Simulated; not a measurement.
# Single-point calculation of Fe3Co

The run: single-point calculation of Fe3Co (P4/mmm, 4 atoms in the cell). Method and program: DFT LDA, scalar-relativistic, plane waves, PAW, PAW set soft_1, spin-polarised.

The structure derives from a Materials Project entry. Figures and captions count atoms from 1; the log counts them from 0 in places.

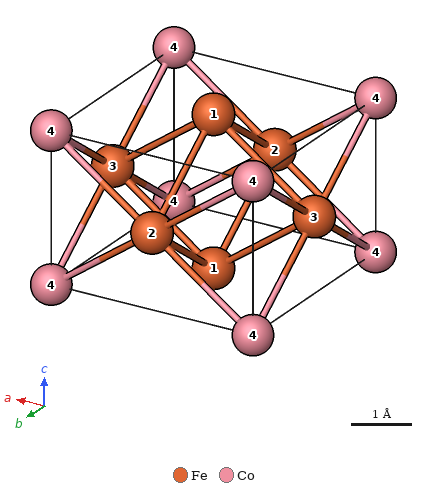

*The input geometry (ball-and-stick view of the cell of the calculation, seen at an oblique angle; atoms are numbered from 1 in the order of the input).*

Near neighbours in the crystal (not all of them lie inside the picture): Fe has 8 Fe at 2.45 Å; Fe has 4 Co at 2.45 Å and 4 Fe at 2.45 Å; Co has 8 Fe at 2.45 Å.

Input:
```yaml
crystal:
  lattice:
    - [3.978, 0.0, 0.0]
    - [0.0, 3.978, 0.0]
    - [0.0, 0.0, 2.8479]
  atoms:
    - { symbol: Fe, position: [0.5, 0.5, 0.0], spin: 2.34 }
    - { symbol: Fe, position: [0.5, 0.0, 0.5], spin: 2.66 }
    - { symbol: Fe, position: [0.0, 0.5, 0.5], spin: 2.66 }
    - { symbol: Co, position: [0.0, 0.0, 0.0], spin: 1.9 }
basis:
  ecutwfc: 520.0
kpoints:
  mp_grid: { grid: [10, 10, 14] }
hamiltonian:
  xc: lda
  pseudopotentials: { kind: paw, paw: { folder: soft_1 } }
scf:
  occupations: { method: gaussian, width: 0.15 }
output:
  forces: true
  stress: true
  eigenvalues: true
  populations: true
  write_density: true
  write_potential: true
  elf: true
  volumetric_format: npy
magnetization:
  spin_polarized: true
```

Command:
```bash
dft run input.yaml --threads 4 --pin off --max-ram 8192MiB --backend cpu --events-out ev --progress --plain --runs-dir out
```

What the program printed:
```
Warning: [file] the record states the generating functional pbe (its physics header spells it `PBE`), which answers neither for hamiltonian.xc's functional nor for the lda family's — results may be inconsistent (PPs are generated against a specific XC)
Warning: [file] the record states the generating functional pbe (its physics header spells it `PBE`), which answers neither for hamiltonian.xc's functional nor for the lda family's — results may be inconsistent (PPs are generated against a specific XC)
Engine: dft, x86_64-unknown-linux-gnu
Pseudopotentials: kind: paw
Pseudopotential: Fe, paw, valence charge 16, recommended cutoff 420 eV (normal), [file]
Pseudopotential: Co, paw, valence charge 17, recommended cutoff 420 eV (normal), [file]
Functional definition: SPW92
  exchange = slater_x
  correlation = pw_c
Crystal: 4 atoms, lattice volume = 45.067 Å³
Basis set: ecut = 520 eV, 1227 PW (Γ)
Bands: 45, of which v1, the nominal top of the filled ones, is band 33 counted from 1 (32 counted from 0)
Symmetry: 16 space group operations
Space group: P4/mmm (ITA 123), of the structure as read, at distance tolerance 3.6e-5 Å
Magnetic group: BNS 123.339 (UNI 999), of the structure as read, at distance tolerance 3.6e-5 Å
k-points: 168 of 1400
Non-local potential: Fe, projectors of the file, l = 0: 3, l = 1: 2, l = 2: 3, l = 3: 1
Non-local potential: Co, projectors of the file, l = 0: 3, l = 1: 2, l = 2: 3, l = 3: 1
PAW form: soft (Blöchl's): semilocal exchange-correlation on the pseudo side does not see the compensation charge
PAW frozen core: Fe, regenerated for the run's functional, and the local potential with it (the file was generated under x = pbe(κ = 0.804, μ = 0.2195149727645171), c = pbe(β = 0.06672455060314922))
PAW frozen core: Co, regenerated for the run's functional, and the local potential with it (the file was generated under x = pbe(κ = 0.804, μ = 0.2195149727645171), c = pbe(β = 0.06672455060314922))
PAW one-centre angular grid: Fe, 590 points (default); XC on 64 Gauss nodes
PAW one-centre angular grid: Co, 590 points (default); XC on 64 Gauss nodes
Initial density: superposition of atomic densities (chi_scale 0.1, normalization cell)
Starting moments: Σ|m| = 9.56 μB on 4 of 4 sites
Initial wavefunctions: pseudopotential atomic-orbital guess
Functional: x = slater, c = lda
SCF iter   1: F=—  HF=-18322.251177 eV  |F-HF|=—  |Δ(HF+E_count)|=         —  Δρ=7.96e-2 (↑6.15e-2 ↓7.96e-2)  dr2=5.34e0  dr2_m=2.96e-1  M=8.611 μB ∫|m|=8.691 μB  β_m=0.30  ethr=3.10e-3  ⟨swp⟩=5.2  Hψ=47379  notcnv=0  defer=118
Mixer restart at iter 1: flushing history
preconditioner: auto → Kerker (q_TF=auto, 2.900 Å⁻¹)  [metal: Δε(μ)=0.001 eV  Ē_g=7.928 eV  σ=0.150 eV  W_gap=0.00  n_scr=18 (ndim 8)  ℏωp=31.8 eV  f_vac=0.000  D(μ)=3.49/eV (n_scr^D=38)]
spin=Collinear: Kerker preconditioning applied to the charge; magnetization (m = ρ↑ − ρ↓) channel mixes plain (no charge-response kernel on spin).
SCF iter   2: F=—  HF=-18320.155302 eV  |F-HF|=—  |Δ(HF+E_count)|=    2.10e0  Δρ=4.43e-2 (↑1.65e-2 ↓4.43e-2)  dr2=5.29e-1  dr2_m=2.97e-1  M=9.030 μB ∫|m|=9.169 μB  β_m=0.36  ethr=3.10e-3  ⟨swp⟩=2.8  Hψ=27099  notcnv=0  defer=1229
SCF iter   3: F=—  HF=-18321.078243 eV  |F-HF|=—  |Δ(HF+E_count)|=   9.23e-1  Δρ=2.28e-2 (↑2.28e-2 ↓2.16e-2)  dr2=4.48e-2  dr2_m=1.75e-1  M=9.122 μB ∫|m|=9.322 μB  β_m=0.64  ethr=8.13e-4  ⟨swp⟩=2.0  Hψ=19053  notcnv=0  defer=1230
SCF iter   4: F=—  HF=-18322.248168 eV  |F-HF|=—  |Δ(HF+E_count)|=    1.17e0  Δρ=2.12e-2 (↑2.12e-2 ↓1.66e-2)  dr2=3.02e-1  dr2_m=3.31e-2  M=9.085 μB ∫|m|=9.345 μB  β_m=0.65  ethr=6.88e-5  ⟨swp⟩=2.5  Hψ=29168  notcnv=0  defer=1236
SCF iter   5: F=—  HF=-18322.410905 eV  |F-HF|=—  |Δ(HF+E_count)|=   1.63e-1  Δρ=1.51e-2 (↑1.51e-2 ↓3.25e-3)  dr2=9.94e-2  dr2_m=1.68e-2  M=9.089 μB ∫|m|=9.367 μB  β_m=0.63  ethr=6.88e-5  ⟨swp⟩=2.2  Hψ=30297  notcnv=0  defer=1243
SCF iter   6: F=—  HF=-18322.443766 eV  |F-HF|=—  |Δ(HF+E_count)|=   3.29e-2  Δρ=2.61e-3 (↑2.61e-3 ↓1.51e-3)  dr2=2.51e-3  dr2_m=1.17e-3  M=9.021 μB ∫|m|=9.304 μB  β_m=0.82  ethr=6.88e-5  ⟨swp⟩=2.1  Hψ=26748  notcnv=0  defer=1234
SCF iter   7: F=—  HF=-18322.446778 eV  |F-HF|=—  |Δ(HF+E_count)|=   3.01e-3  Δρ=1.48e-3 (↑1.48e-3 ↓8.98e-4)  dr2=1.74e-3  dr2_m=1.46e-4  M=9.020 μB ∫|m|=9.309 μB  β_m=0.72  ethr=3.86e-6  ⟨swp⟩=2.0  Hψ=23135  notcnv=0  defer=1203
SCF iter   8: F=—  HF=-18322.446503 eV  |F-HF|=—  |Δ(HF+E_count)|=   2.75e-4  Δρ=6.47e-4 (↑3.51e-4 ↓6.47e-4)  dr2=4.07e-4  dr2_m=1.37e-5  M=9.014 μB ∫|m|=9.302 μB  β_m=0.64  ethr=2.68e-6  ⟨swp⟩=2.0  Hψ=21686  notcnv=0  defer=1232
SCF iter   9: F=—  HF=-18322.446394 eV  |F-HF|=—  |Δ(HF+E_count)|=   1.08e-4  Δρ=2.96e-4 (↑2.96e-4 ↓1.36e-4)  dr2=5.85e-5  dr2_m=8.46e-6  M=9.013 μB ∫|m|=9.301 μB  β_m=0.79  ethr=6.27e-7  ⟨swp⟩=2.2  Hψ=20346  notcnv=0  defer=1223
SCF iter  10: F=—  HF=-18322.446441 eV  |F-HF|=—  |Δ(HF+E_count)|=   4.67e-5  Δρ=2.48e-4 (↑2.04e-4 ↓2.48e-4)  dr2=4.80e-5  dr2_m=4.98e-6  M=9.013 μB ∫|m|=9.301 μB  β_m=0.77  ethr=9.00e-8  ⟨swp⟩=2.2  Hψ=18197  notcnv=0  defer=1229
SCF iter  11: F=—  HF=-18322.446443 eV  |F-HF|=—  |Δ(HF+E_count)|=   2.11e-6  Δρ=1.06e-4 (↑5.99e-5 ↓1.06e-4)  dr2=7.16e-6  dr2_m=8.95e-7  M=9.011 μB ∫|m|=9.300 μB  β_m=0.88  ethr=7.38e-8  ⟨swp⟩=2.0  Hψ=20200  notcnv=0  defer=1228
SCF iter  12: F=—  HF=-18322.446444 eV  |F-HF|=—  |Δ(HF+E_count)|=   4.89e-7  Δρ=3.91e-5 (↑3.91e-5 ↓2.67e-5)  dr2=1.16e-6  dr2_m=1.24e-7  M=9.012 μB ∫|m|=9.300 μB  β_m=0.89  ethr=1.10e-8  ⟨swp⟩=2.0  Hψ=20422  notcnv=0  defer=1229
SCF iter  13: F=—  HF=-18322.446444 eV  |F-HF|=—  |Δ(HF+E_count)|=   1.86e-7  Δρ=2.39e-5 (↑1.79e-5 ↓2.39e-5)  dr2=4.86e-7  dr2_m=3.61e-8  M=9.012 μB ∫|m|=9.300 μB  β_m=0.95  ethr=1.79e-9  ⟨swp⟩=2.0  Hψ=19216  notcnv=0  defer=1229
SCF iter  14: F=—  HF=-18322.446444 eV  |F-HF|=—  |Δ(HF+E_count)|=   1.60e-8  Δρ=2.70e-6 (↑2.70e-6 ↓1.66e-6)  dr2=5.43e-9  dr2_m=3.93e-10  M=9.012 μB ∫|m|=9.300 μB  β_m=0.97  ethr=7.48e-10  ⟨swp⟩=2.2  Hψ=18966  notcnv=0  defer=1229
SCF iter  15: F=-18322.446444 eV  HF=-18322.446444 eV  |F-HF|=5.73e-9  |Δ(HF+E_count)|=  2.73e-10  Δρ=2.76e-6 (↑1.36e-6 ↓2.76e-6)  dr2=5.81e-9  dr2_m=2.80e-10  M=9.012 μB ∫|m|=9.300 μB  ethr=8.35e-12  ⟨swp⟩=10.0  Hψ=97756  notcnv=0
SCF 1 converged in 15 iterations: F = -18322.446444 eV  dr2 = 5.81e-9
  greatest PAW one-centre occupation: 1.002 electrons in one spin orbital (limit 2), on the Co atom at site 3 (counted from 0), in its partial waves of l = 1
```

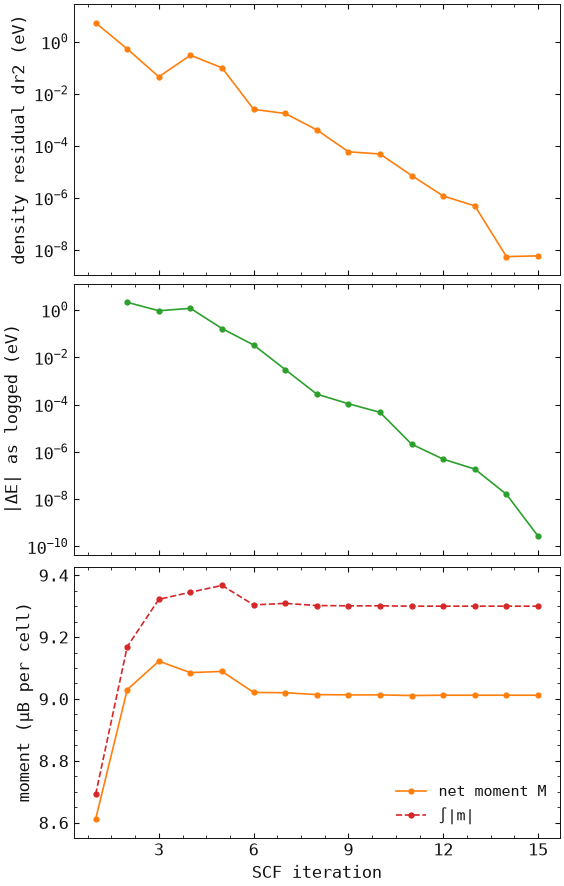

*Convergence of the self-consistent field: density residual dr2, size of the energy change and magnetic moment against the SCF iteration.*

The residual comes down, with one marked jump up, by a factor of about 7, at step 4. The net moment goes from 8.6 to 9.0 μB per cell.

```
SCF converged after 15 iterations
Magnetization: 9.0115 μB (37.0058 up, 27.9942 down)
Absolute magnetization: 9.3017 μB (∫|ρ↑−ρ↓|, with the PAW one-centre terms)
Spin contamination: 0.1082 ħ² per cell (⟨S²⟩ above its minimum at these occupations)
Per-site moments (μB) at R_I (Å): [(2.266384757044207, 1.0090457096096495), (2.5224482664809145, 1.0090457096096495), (2.5224482664809154, 1.0090457096096495), (1.7624901997427516, 1.0090457096096495)]
Free energy (F): -18322.446444 eV
Harris-Foulkes:  -18322.446444 eV  (|F-HF|=5.73e-9)
Internal energy: -18322.416893 eV  (E = F + TS)
E sigma→0 (E₀):  -18322.431668 eV
Entropy (-TS):   -0.029551 eV (-7.388 meV/atom)
Fermi energy:    18.197479 eV
--- Per-component energies (eV) ---
  E_band       = -898.213665
  E_kinetic    = 1283.809532
  E_local      = -9038.194243  (includes V_loc(G=0)·N_el)
  E_nonlocal   = 1320.828016
  E_hartree    = 3804.961018
  E_xc         = -421.710379
  E_vxc        = -544.511733  (∫ρ·V_xc dr)
  E_paw        = -5472.114242  (= ΣΔE_a)
  E_vpaw       = -1530.069771  (= ΣTr[D̂ρ^β])
  E_aug_tail   = -0.002486  (compensation charges beyond the density's cutoff)
  E_ewald      = -9801.616970
  E_core_change = 1.622860  (= ΣΔE_core)
  E_smearing   = -0.029551  (= −TS)
  E_closure    = -0.000000  (closes the sum)
  Σ components = -18322.446444   (vs F -18322.446444, Δ=0.00e0)
--- Forces (eV/Å), atoms counted from 1 ---
  atom   1  Fe     0.00000000    -0.00000000    -0.00000000
  atom   2  Fe    -0.00000000    -0.00000000    -0.00000000
  atom   3  Fe     0.00000000     0.00000000     0.00000000
  atom   4  Co     0.00000000     0.00000000     0.00000000
  max |Σ_I F_I| component: 1.62e-28 eV/Å
--- Stress (GPa, compression-positive) ---
      -12.802716      -0.000000      -0.000000
       -0.000000     -12.802716      -0.000000
       -0.000000      -0.000000     -14.912981
  P = ⅓ Tr σ = -13.5061 GPa (-135.061 kbar)
--- Band table (eV; the first three rows and the last of 336) ---
  k-point 0 ↑: bands = ["-77.1871", "-69.3847", "-69.3658", "-68.9786", "-40.8668", "-40.8387", "-40.8387", "-35.8847", "-35.8847", "-35.8009", "-35.8007", "-35.8007", "-35.7609", "-35.3479", "-35.3453", "-35.3453", "9.2908", "12.8916", "13.0013", "13.1161", "13.1333", "14.4163", "14.4163", "15.5483", "15.5483", "15.6006", "16.6887", "16.6962", "16.9946", "17.1472", "17.1767", "17.2538", "17.8586", "17.8586", "17.9824", "18.3667", "18.3667", "18.4084", "18.4084", "25.1487", "25.2735", "27.3345", "27.8162", "27.8162", "33.4251"]
  k-point 1 ↑: bands = ["-77.1869", "-69.3841", "-69.3655", "-68.9787", "-40.8686", "-40.8384", "-40.8384", "-35.8829", "-35.8829", "-35.8027", "-35.7987", "-35.7987", "-35.7639", "-35.3525", "-35.3486", "-35.3486", "9.3955", "12.9589", "13.0728", "13.1621", "13.1776", "14.4086", "14.4086", "15.5487", "15.5487", "15.6288", "16.6641", "16.6990", "17.0031", "17.1489", "17.1904", "17.2402", "17.4318", "17.4318", "17.9518", "17.9537", "17.9537", "19.2543", "19.2543", "25.1632", "25.2876", "26.6170", "28.0140", "28.0140", "33.7244"]
  k-point 2 ↑: bands = ["-77.1865", "-69.3825", "-69.3648", "-68.9790", "-40.8739", "-40.8374", "-40.8374", "-35.8782", "-35.8782", "-35.8078", "-35.7926", "-35.7926", "-35.7724", "-35.3654", "-35.3583", "-35.3583", "9.7050", "13.1483", "13.2780", "13.2937", "13.3088", "14.3893", "14.3893", "15.5526", "15.5526", "15.7124", "16.5595", "16.7279", "16.7439", "16.7439", "17.0264", "17.1536", "17.2092", "17.2298", "17.6906", "17.6906", "17.8618", "20.2478", "20.2478", "25.0582", "25.2131", "25.3357", "28.5817", "28.5817", "33.8118"]
  k-point 167 ↓: bands = ["-75.0909", "-66.5047", "-66.5047", "-66.4082", "-38.8766", "-38.8211", "-38.8211", "-33.2685", "-33.1819", "-33.1819", "-33.0616", "-32.9815", "-32.9814", "-32.8137", "-32.8137", "-32.7713", "14.1975", "14.2766", "14.2766", "14.3158", "16.0925", "16.2908", "16.2908", "16.4791", "18.4754", "18.6361", "18.6361", "18.6816", "18.7801", "18.7972", "19.2786", "19.2786", "19.6767", "19.8038", "19.8228", "19.8228", "20.2553", "20.5740", "20.5740", "20.8656", "26.2641", "26.5700", "26.5700", "26.7856", "36.3711"]
--- Löwdin populations: 4 sites ---
  site symbol       q [e]    m [muB]
     0     Fe     15.8314     2.3289
     1     Fe     15.7658     2.5840
     2     Fe     15.7658     2.5840
     3     Co     16.7375     1.7412
  spilling = 0.013840 (of n_electrons = 65.000000)
```

File populations.tsv:
```
# site	symbol	l	j	q_up	q_dn
# orbitals = lowdin
# n_electrons = 65.000000
# spilling = 0.013840
0	Fe	0_3S	-	0.992340	0.992594
0	Fe	0_4S	-	0.458898	0.483405
0	Fe	1_3P	-	2.997970	2.997061
0	Fe	2_3D	-	4.630899	2.278190
1	Fe	0_3S	-	0.992522	0.992978
1	Fe	0_4S	-	0.459139	0.488507
1	Fe	1_3P	-	2.998129	2.997614
1	Fe	2_3D	-	4.725077	2.111804
2	Fe	0_3S	-	0.992522	0.992978
2	Fe	0_4S	-	0.459139	0.488507
2	Fe	1_3P	-	2.998129	2.997614
2	Fe	2_3D	-	4.725077	2.111804
3	Co	0_3S	-	0.998900	0.998972
3	Co	0_4S	-	0.447116	0.486852
3	Co	1_3P	-	2.998423	2.997763
3	Co	2_3D	-	4.794917	3.014528
```

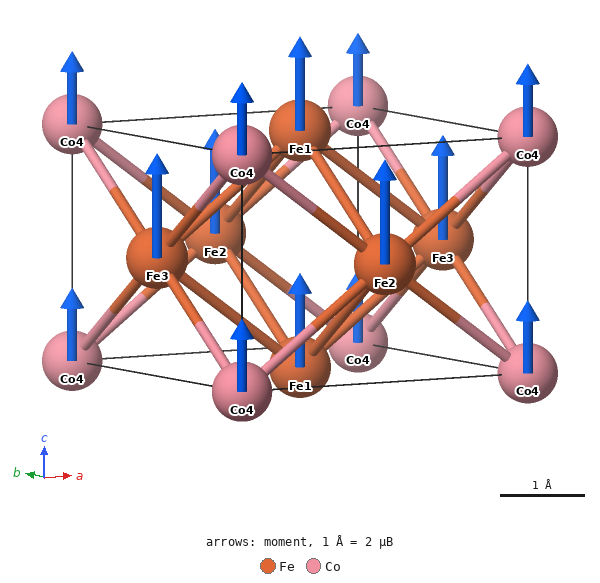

*Magnetic moments of the sites as blue arrows (ball-and-stick view of the cell of the calculation, seen at an oblique angle; atoms are numbered from 1 in the order of the input); small moments hardly show. The run is collinear, so the axis drawn is arbitrary.*

Site moments: Fe2, Fe3 (2.52 μB); Fe1 (2.27 μB); Co4 (1.76 μB). They are counted near the atoms and needn't add up to the moment of the cell.

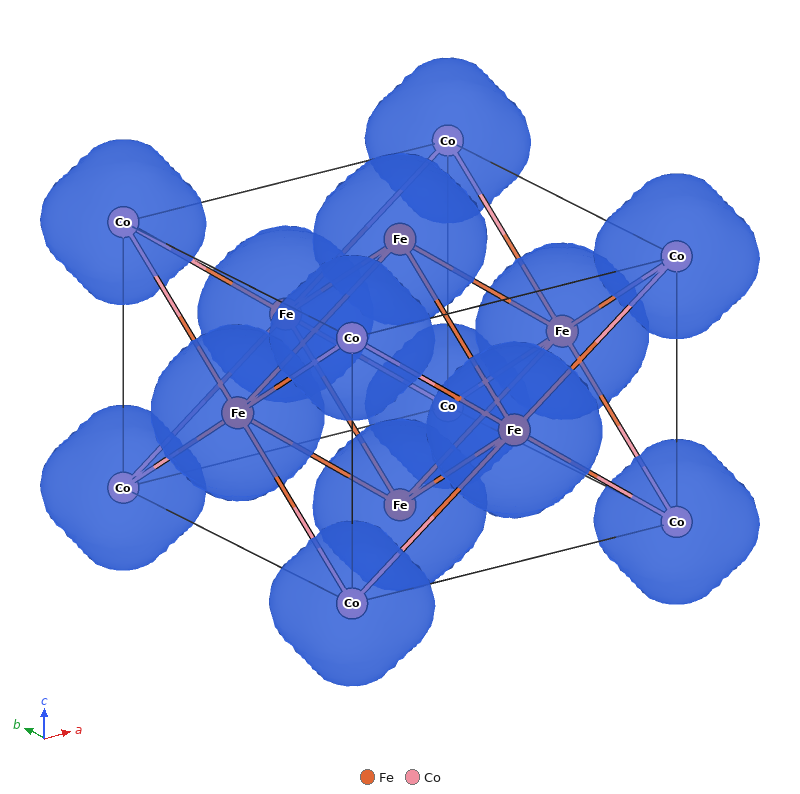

*Isosurfaces of the spin density at +0.15 (blue) and −0.15 e/Å³ (red), seen at an oblique angle. Sticks mark near contacts. The outline is the cell set on symmetry axes.*

The cell of the calculation (4 atoms) carries 9.0 μB net. Only one sign reaches the isovalue. The fields are those of the smooth PAW valence density.

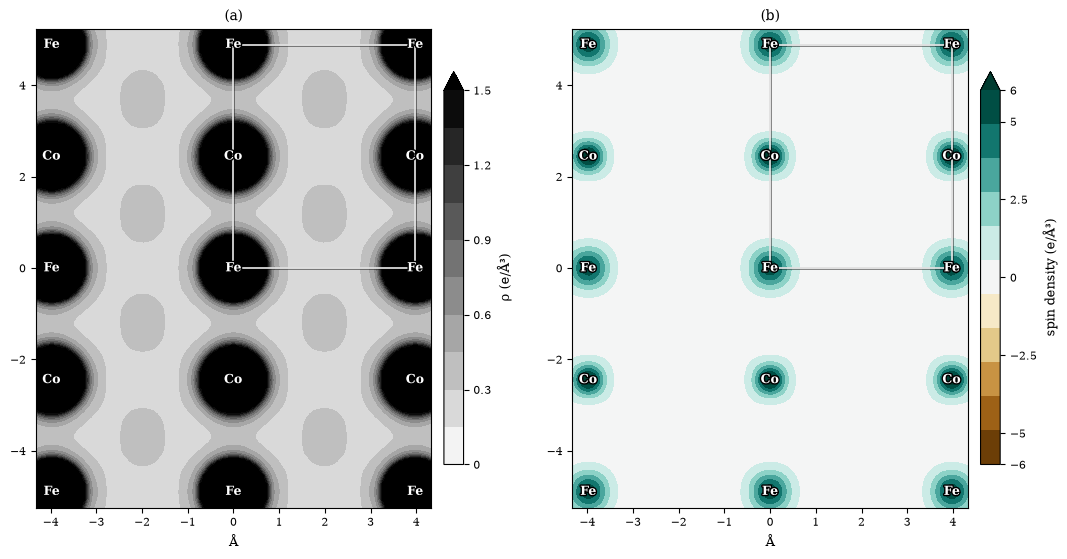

*(a) valence electron density; (b) spin density on the (011) plane of the conventional cell.*

Fe–Co (2.45 Å): ρ at the midpoint is about 0.36 e/Å³. Away from the nuclei the density in this plane falls to 0.23 e/Å³ at its lowest. The cell of the calculation (4 atoms) carries 9.0 μB net.

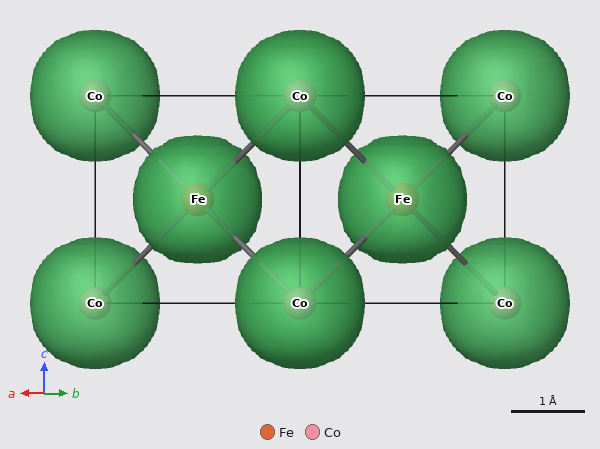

*Isosurface of the valence electron density at 0.6 e/Å³ (green), seen along [110]. Sticks mark near contacts. The outline is the cell set on symmetry axes.*

At this value the density breaks into separate islands; it holds about 85 % of the electrons treated as valence (semicore included). It is pinched off along the Fe–Fe (2.45 Å) and Fe–Co (2.45 Å) contacts. On the grid the lowest density along these lines, outside the cores, is 0.36 e/Å³ (Fe–Fe, 2.45 Å) and 0.36 e/Å³ (Fe–Co, 2.45 Å).

Results in brief:

```json
{"quantity": "outcome", "value": "converged"}
{"quantity": "space group (tolerance 0.01 Å)", "value": "P4/mmm (123)"}
{"quantity": "electrons treated", "value": "65"}
{"quantity": "free energy", "value": "−18322.4464 eV"}
{"quantity": "Fermi energy", "value": "18.197 eV"}
{"quantity": "gap on the k-point mesh", "value": "none (metallic)"}
{"quantity": "net moment of the cell", "value": "9.01 μB"}
{"quantity": "integrated absolute moment", "value": "9.30 μB"}
{"quantity": "pressure", "value": "−13.51 GPa"}
{"quantity": "largest force (length of the vector)", "value": "under 0.001 eV/Å"}
{"quantity": "hardware", "value": "4 threads of Intel Xeon @ 2.50GHz (Skylake/Cascade Lake), 32 GiB of memory available, shared host"}
{"quantity": "wall time", "value": "27 s (CPU time 99 s)"}
{"quantity": "peak memory", "value": "0.99 GiB"}
```

Remarks:

The electronic state found may not be the lowest one. Warnings of the run: the PAW datasets were made with another functional. The cell is under a tension of 13.5 GPa at this level, so it is not at its equilibrium volume.
